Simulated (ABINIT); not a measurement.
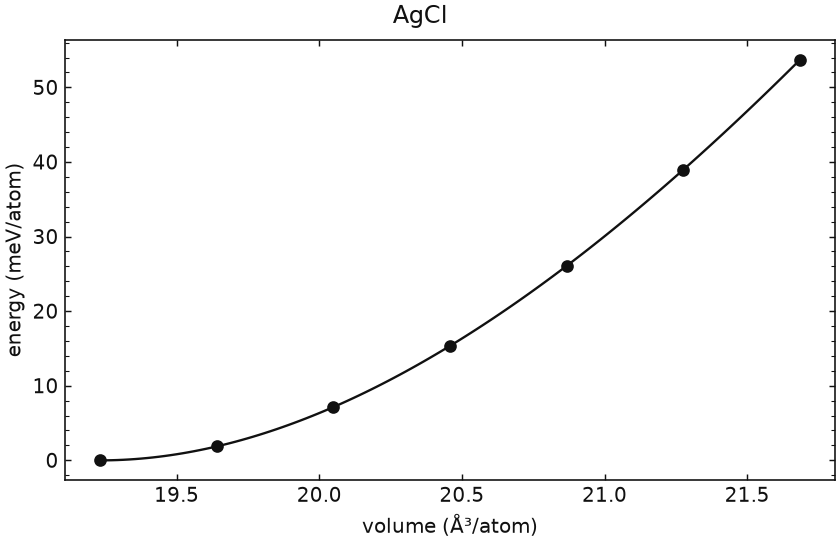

The figure shows the energy against volume for AgCl, space group Fm-3m (No. 225).

The given structure:
```xyz
2
Lattice="0.0000 2.7350 2.7350 2.7350 0.0000 2.7350 2.7350 2.7350 0.0000" Properties=species:S:1:pos:R:3 pbc="T T T"
Ag    0.0000    0.0000    0.0000
Cl    2.7350    2.7350    2.7350
```

How it was computed, with ABINIT 10.8.3: plane-wave DFT, no spin polarisation; energies at scaled volumes of the given cell, shape and fractions fixed, counted from the fit's minimum, third-order Birch-Murnaghan fit. Level: LDA.

```tsv
setting	value
k mesh	8×8×8
occupations	Fermi–Dirac
smearing width	0.05 eV
potentials	JTH PAW LDA v2.0
wave cutoff	680.3 eV
program settings	ecut fine grid 1278.94 eV
```

> Give the fitted equation-of-state parameters.

A third-order Birch–Murnaghan fit gives V0 = 19.23 Å³/atom, B0 = 72.5 GPa and B′ = 5.9.

Limits of the calculation: the fit and the printed pressures don't fully agree, or the minimum lies near the end of the range; pressures at fixed basis lie under the slope of the energies.

Run time: the LDA equation of state behind this (2 atoms in its input) needed 51 s on 4 MPI ranks of AMD EPYC 7R43 (Zen 3). Launch command: `mpirun --bind-to none -np 4 abinit run.abi > log 2>&1`. The host was shared with other jobs.
